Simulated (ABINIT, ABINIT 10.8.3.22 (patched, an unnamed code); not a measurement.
**CsH (Fm-3m): G0W0 on several meshes in ABINIT**

Wanted: mesh dependence and cost of G0W0 for CsH (Fm-3m).

Calculated with ABINIT 10.8.3.22 (patched build); LDA and many-body steps on it, plane waves.

The database entry behind the starting cell differs from later determinations by our own check (0.1 to 0.3 % short, probably kX units), so it need not match the best structure at ambient conditions.

### 1. The structure

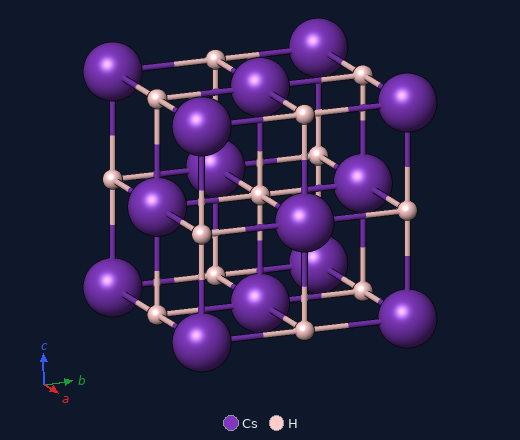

The starting structure, seen slightly off an axis (caesium purple, hydrogen pink). This picture shows the conventional cell, with its axes. Some periodic images of atoms are drawn too.

The cell and positions come from the Crystallography Open Database and are kept as given unless a step says otherwise. Spin-orbit coupling is left out unless a step names it.

### 2. Empty states on the mesh, 4×4×4 mesh, 120 bands

This step: ABINIT 10.8.3.22 (patched build); DFT, LDA, plane waves, norm-conserving pseudopotentials.

The sums over transitions need many empty states on a uniform mesh; this step solves for them.

run.abi

```
acell 3*1.0 Angstrom
rprim 
  -0.000000000000 3.188000000000 3.188000000000
  3.188000000000 -0.000000000000 3.188000000000
  3.188000000000 3.188000000000 -0.000000000000
ntypat 2
znucl 55 1
natom 2
typat 1 2
xred 
  0.000000000000 0.000000000000 0.000000000000
  0.500000000000 0.500000000000 0.500000000000
pp_dirpath "pseudos"
pseudos "Cs.upf, H.upf"
ecut 31
ngkpt 4 4 4
nshiftk 1
shiftk 0 0 0
kptopt 1
chksymbreak 0
iscf -2
irdden 1
istwfk *1
nband 120
nbdbuf 10
tolwfr 1e-09
nstep 60
prtvol 0
indata_prefix "in"
outdata_prefix "out"
tmpdata_prefix "tmp"
```

Started as:

```sh
abinit run.abi > log
```

Numbers of over 12 decimals in the logs are rounded to 6 here.

Output:

```text
.Version 10.8.3.22 of ABINIT. v10.8.2 released Aug 2026.

 Symmetries : space group Fm -3 m (#225); Bravais cF (face-center cubic)
[... echo of the input left out ...]
== DATASET  1 ==================================================================
-   mpi_nproc: 1, omp_nthreads: -1 (-1 if OMP is not activated)

--- !DatasetInfo
iteration_state: {dtset: 1, }
dimensions: {natom: 2, nkpt: 8, mband: 120, nsppol: 1, nspinor: 1, nspden: 1, mpw: 3647, }
cutoff_energies: {ecut:  31.0, pawecutdg:  -1.0, }
[...]
2.56034    2.56034    2.56034    2.56442    2.56442    2.56442    2.58321    2.58321
   2.58321    2.60111    2.63027    2.63027    2.63515    2.63515    2.63515    2.68165
 prteigrs : prtvol=0 or 1, do not print more k-points.

== END DATASET(S) ==============================================================
================================================================================

 -outvars: echo values of variables after computation  --------
            nband         120
             nkpt           8
          spgroup         225
 [... the other variables as echoed above ...]

 Calculation completed.
```

It took 1.7 min on 1 MPI rank of Arm Neoverse V1, shared host; peak memory 0.12 GiB.

This step gave:

| Property | Result |
| --- | --- |
| gap | 1.956 eV |
| k of the valence top | 0.5, 0, 0 |
| k of the conduction bottom | 0.5, 0, 0 |
| least direct gap | 1.956 eV |
| k points computed | 8 |
| lowest point of the top converged band, above the valence top | 68.0336 eV |

On this mesh the gap is 1.956 eV.

The density comes from a self-consistent run that is not shown.

### 3. Screening, 4×4×4 mesh, 47 bands, screening to 114.3 eV

The RPA dielectric matrix is built and inverted for each q.

This step: RPA screening on LDA, plane waves, norm-conserving pseudopotentials.

Edit run.abi of step 2 so:

```diff
@@ -20,10 +20,11 @@
 chksymbreak 0
-iscf -2
-irdden 1
 istwfk *1
-nband 120
-nbdbuf 10
-tolwfr 1e-09
-nstep 60
-prtvol 0
+occopt 1
+irdwfk 1
+optdriver 3
+nband 47
+ecuteps 4.2
+inclvkb 2
+awtr 1
+symchi 1
 indata_prefix "in"
```

Started as:

```sh
abinit run.abi > log
```

Output:

```text
.Version 10.8.3.22 of ABINIT. v10.8.2 released Aug 2026.

 Symmetries : space group Fm -3 m (#225); Bravais cF (face-center cubic)
[... echo of the input left out ...]
== DATASET  1 ==================================================================
-   mpi_nproc: 1, omp_nthreads: -1 (-1 if OMP is not activated)

--- !DatasetInfo
iteration_state: {dtset: 1, }
dimensions: {natom: 2, nkpt: 8, mband: 47, nsppol: 1, nspinor: 1, nspden: 1, mpw: 3647, }
cutoff_energies: {ecut:  31.0, pawecutdg:  -1.0, }
electrons: {nelect:   1.00000000E+01, charge:   0.00000000E+00, occopt:   1.00000000E+00, tsmear:   1.00000000E-02, }

 SCREENING: Calculation of the susceptibility and dielectric matrices

 Based on a program developped by R.W. Godby, V. Olevano, G. Onida, and L. Reining.
 Incorporated in ABINIT by V. Olevano, G.-M. Rignanese, and M. Torrent.
.Using double precision arithmetic ; gwpc =  8

[... cell and pseudopotentials left out ...]
--------------------------------------------------------------------------------

 ==== K-mesh for the wavefunctions ====
 Number of points in the irreducible wedge :     8
[... list of points left out ...]
 Together with 48 symmetry operations and time-reversal symmetry
 yields    64 points in the full Brillouin Zone.

 ==== Q-mesh for the screening function ====
 Number of points in the irreducible wedge :     8
[... list of points left out ...]
 Together with 48 symmetry operations and time-reversal symmetry
 yields    64 points in the full Brillouin Zone.

 setmesh: FFT mesh size selected  =    30x   30x   30
          total number of points  =        27000

 vcoul_init : cutoff-mode = AUXILIARY_FUNCTION
 q-points for optical limit:   1
     1)      0.000010    0.000020    0.000030

- screening: taking advantage of time-reversal symmetry
- Maximum band index for partially occupied states nbvw = 5
- Remaining bands to be divided among processors   nbcw = 42
- Number of bands treated by each node ~42

 Number of electrons calculated from density =   10.0000; Expected =   10.0000
 average of density, n =  0.022867
 r_s =    2.1856
 omega_plasma =   14.5870 [eV]

 calculating chi0 at frequencies [eV] :
  1    0.000000E+00    0.000000E+00
  2    0.000000E+00    1.458696E+01

--------------------------------------------------------------------------------
  q-point number  1        q = ( 0.000000, 0.000000, 0.000000) [r.l.u.]
--------------------------------------------------------------------------------
[... chi0 elements left out ...]
 For q-point:  0.000010 0.000020 0.000030
  dielectric constant =   3.2420
  dielectric constant without local fields =   3.7581

  Average fulfillment of the sum rule on Im[epsilon] for q-point    1 :     70.43  [%]
[... wings left out ...]
  q-point number  2        q = ( 0.250000, 0.000000, 0.000000) [r.l.u.]
--------------------------------------------------------------------------------
[... chi0 elements left out ...]
  Average fulfillment of the sum rule on Im[epsilon] for q-point    2 :     93.65  [%]

 [... 6 further q-points ...]
```

Run time: 19 s. Hardware: 1 MPI rank; peak memory 0.26 GiB.

This step gave:

| Quantity | Value |
| --- | --- |
| ε∞ with local fields, on this mesh, along the program's q direction | 3.242 |
| the same without local fields | 3.758 |
| plasma frequency | 14.59 eV |
| plane waves in the screening matrix | 169 |

Local fields lower ε∞ by 14 %.

### 4. 4×4×4

The self-energy is evaluated for the states that the input lists, and the levels follow from it, in one-shot runs by the linearised quasiparticle equation.

This step: G0W0 on LDA, plane waves, norm-conserving pseudopotentials.

Edit run.abi of step 3 so:

```diff
@@ -23,8 +23,17 @@
 irdwfk 1
-optdriver 3
+optdriver 4
 nband 47
+gwcalctyp 0
+ecutsigx 31
+symsigma 1
+nkptgw 2
+kptgw 
+  0.5000000000 0.0000000000 0.0000000000
+  0.0000000000 0.0000000000 0.0000000000
+bdgw 
+  3 8
+  2 8
 ecuteps 4.2
-inclvkb 2
-awtr 1
-symchi 1
+irdscr 1
+ppmodel 1
 indata_prefix "in"
```

Started as:

```sh
abinit run.abi > log
```

Output:

```text
.Version 10.8.3.22 of ABINIT. v10.8.2 released Aug 2026.

 Symmetries : space group Fm -3 m (#225); Bravais cF (face-center cubic)
[... echo of the input left out ...]
== DATASET  1 ==================================================================
-   mpi_nproc: 1, omp_nthreads: -1 (-1 if OMP is not activated)

--- !DatasetInfo
iteration_state: {dtset: 1, }
dimensions: {natom: 2, nkpt: 8, mband: 47, nsppol: 1, nspinor: 1, nspden: 1, mpw: 3647, }
cutoff_energies: {ecut:  31.0, pawecutdg:  -1.0, }
electrons: {nelect:   1.00000000E+01, charge:   0.00000000E+00, occopt:   1.00000000E+00, tsmear:   1.00000000E-02, }

 SIGMA: Calculation of the GW corrections

 Based on a program developped by R.W. Godby, V. Olevano, G. Onida, and L. Reining.
 Incorporated in ABINIT by V. Olevano, G.-M. Rignanese, and M. Torrent.
.Using double precision arithmetic ; gwpc =  8

[... cell and pseudopotentials left out ...]
--------------------------------------------------------------------------------

 ==== K-mesh for the wavefunctions ====
 Number of points in the irreducible wedge :     8
[... list of points left out ...]
 Together with 48 symmetry operations and time-reversal symmetry
 yields    64 points in the full Brillouin Zone.

 ==== Q-mesh for screening function ====
 Number of points in the irreducible wedge :     8
[... list of points left out ...]
 Together with 48 symmetry operations and time-reversal symmetry
 yields    64 points in the full Brillouin Zone.

 vcoul_init : cutoff-mode = AUXILIARY_FUNCTION
 q-points for optical limit:   1
     1)      0.000010    0.000020    0.000030
 setmesh: FFT mesh size selected  =    45x   45x   45
          total number of points  =        91125

 Number of electrons calculated from density =   10.0000; Expected =   10.0000
 average of density, n =  0.022867
 r_s =    2.1856
 omega_plasma =   14.5870 [eV]

 === KS Band Gaps ===
  >>>> For spin  1
   Minimum direct gap =   1.9563 [eV], located at k-point      :   0.5000  0.0000  0.0000
   Fundamental gap    =   1.9563 [eV], Top of valence bands at :   0.5000  0.0000  0.0000
                                       Bottom of conduction at :   0.5000  0.0000  0.0000
 SIGMA fundamental parameters:
 PLASMON POLE MODEL  1
 number of plane-waves for SigmaX                 3647
 number of plane-waves for SigmaC and W            169
 number of plane-waves for wavefunctions          3647
 number of bands                                    47
 number of independent spin polarizations            1
 number of spinorial components                      1
 number of k-points in IBZ                           8
 number of q-points in IBZ                           8
 number of symmetry operations                      48
 number of k-points in BZ                           64
 number of q-points in BZ                           64
 number of frequencies for dSigma/dE                 9
 frequency step for dSigma/dE [eV]                0.25
 number of omega for Sigma on real axis              0
 max omega for Sigma on real axis  [eV]           0.00
 zcut for avoiding poles [eV]                     0.10

 EPSILON^-1 parameters (SCR file):
 dimension of the eps^-1 matrix on file            169
 dimension of the eps^-1 matrix used               169
 number of plane-waves for wavefunctions          3647
 number of bands                                    47
 number of q-points in IBZ                           8
 number of frequencies                               2
 number of real frequencies                          1
 number of imag frequencies                          1

 matrix elements of self-energy operator (all in [eV])

 Perturbative Calculation

--- !SelfEnergy_ee
iteration_state: {dtset: 1, }
kpoint     : [   0.500,    0.000,    0.000, ]
spin       : 1
KS_gap     :    1.956
QP_gap     :    4.019
Delta_QP_KS:    2.063
data: !SigmaeeData |
     Band     E0 <VxcDFT>   SigX SigC(E0)      Z dSigC/dE  Sig(E)    E-E0       E
        3  -6.239 -12.949 -17.428   2.583   0.782  -0.278 -14.432  -1.483  -7.723
        4  -6.239 -12.949 -17.428   2.583   0.782  -0.278 -14.432  -1.483  -7.723
        5   1.748 -10.145 -13.340   1.751   0.776  -0.289 -11.265  -1.121   0.627
        6   3.704  -6.808  -2.820  -2.856   0.833  -0.201  -5.866   0.942   4.646
        7   6.327  -8.086  -3.583  -3.018   0.823  -0.216  -6.865   1.221   7.548
        8   6.327  -8.086  -3.583  -3.018   0.823  -0.216  -6.865   1.221   7.548

--- !SelfEnergy_ee
iteration_state: {dtset: 1, }
kpoint     : [   0.000,    0.000,    0.000, ]
spin       : 1
KS_gap     :    6.878
QP_gap     :    9.324
Delta_QP_KS:    2.446
data: !SigmaeeData |
     Band     E0 <VxcDFT>   SigX SigC(E0)      Z dSigC/dE  Sig(E)    E-E0       E
[...]
6   6.764  -8.085  -3.323  -3.207   0.818  -0.223  -6.814   1.271   8.036
        7   6.764  -8.085  -3.323  -3.207   0.818  -0.223  -6.814   1.271   8.036
        8   6.764  -8.085  -3.323  -3.207   0.818  -0.223  -6.814   1.271   8.036

== END DATASET(S) ==============================================================
================================================================================

 -outvars: echo values of variables after computation  --------
           etotal      0.0000000000E+00
            nband          47
             nkpt           8
          spgroup         225
 [... the other variables as echoed above ...]

 Calculation completed.
```

It took 13 s on 1 MPI rank; peak memory 0.28 GiB.

Numbers from this step:

```yaml
g0w0_gap_on_the_points_computed: 4.019 eV
starting_gap_on_the_mesh: 1.956 eV
k_of_the_valence_top: 0.5, 0, 0
k_of_the_conduction_bottom: 0.5, 0, 0
z_at_the_valence_top: 0.776
z_at_the_conduction_bottom: 0.833
least_direct_g0w0_gap_on_the_computed_points: 4.019 eV
```

The gap on the mesh goes from 1.96 eV to 4.02 eV, a correction of +2.06 eV.

### 5. Empty states on the mesh, 2×2×2 mesh, 51 bands

This step: DFT, LDA, plane waves, norm-conserving pseudopotentials.

Edit run.abi of step 4 so:

```diff
@@ -15,3 +15,3 @@
 ecut 31
-ngkpt 4 4 4
+ngkpt 2 2 2
 nshiftk 1
@@ -20,20 +20,10 @@
 chksymbreak 0
+iscf -2
+irdden 1
 istwfk *1
-occopt 1
-irdwfk 1
-optdriver 4
-nband 47
-gwcalctyp 0
-ecutsigx 31
-symsigma 1
-nkptgw 2
-kptgw 
-  0.5000000000 0.0000000000 0.0000000000
-  0.0000000000 0.0000000000 0.0000000000
-bdgw 
-  3 8
-  2 8
-ecuteps 4.2
-irdscr 1
-ppmodel 1
+nband 51
+nbdbuf 4
+tolwfr 1e-09
+nstep 60
+prtvol 0
 indata_prefix "in"
```

Started as:

```sh
abinit run.abi > log
```

Output:

```text
.Version 10.8.3.22 of ABINIT. v10.8.2 released Aug 2026.

 Symmetries : space group Fm -3 m (#225); Bravais cF (face-center cubic)
[... echo of the input left out ...]
== DATASET  1 ==================================================================
-   mpi_nproc: 1, omp_nthreads: -1 (-1 if OMP is not activated)

--- !DatasetInfo
iteration_state: {dtset: 1, }
dimensions: {natom: 2, nkpt: 3, mband: 51, nsppol: 1, nspinor: 1, nspden: 1, mpw: 3647, }
cutoff_energies: {ecut:  31.0, pawecutdg:  -1.0, }
[...]
1.07738    1.07738    1.15030    1.15030    1.16195    1.19516    1.19516    1.19516
   1.24777    1.24777    1.24777    1.33374    1.33374    1.33374    1.40700    1.40700
   1.40700    1.41736    1.41875
 prteigrs : prtvol=0 or 1, do not print more k-points.

== END DATASET(S) ==============================================================
================================================================================

 -outvars: echo values of variables after computation  --------
            nband          51
             nkpt           3
          spgroup         225
 [... the other variables as echoed above ...]

 Calculation completed.
```

The job ended after 16 s (1 MPI rank; peak memory 0.07 GiB).

Numbers from this step:

```
gap                                                           : 1.956 eV
k of the valence top                                          : 0.5, 0, 0
k of the conduction bottom                                    : 0.5, 0, 0
least direct gap                                              : 1.956 eV
k points computed                                             : 3
lowest point of the top converged band, above the valence top : 33.98 eV
```

On this mesh the gap is 1.956 eV.

(Part 1 of 2 ends here.)

[Paths, hosts, dates, memory and timing lines, banners, echoed tables and standing remarks are left out of the program output.]

[Logs are printed without paths, hosts, clocks, repeated set-up lines and the standing remarks that a program may print on its own settings, such as how far it seeks lower states.]

[Runs of the session that timed out or met a known fault of the program may be left out.]

[Hosts, paths, dates, database ids (printed as entryN), source tags and the programs' standing remarks are cut or masked in the printed files.]

[G0W0 gaps are taken among the corrected bands and points alone; a level outside them can change the order at an edge.]

[Where the unnamed code stands beside ABINIT at settings called matched, ABINIT's density can come from a denser mesh and the files from another edition; pairs whose starting gaps differed by over 0.03 eV were left out, so agreement reads better than it is.]
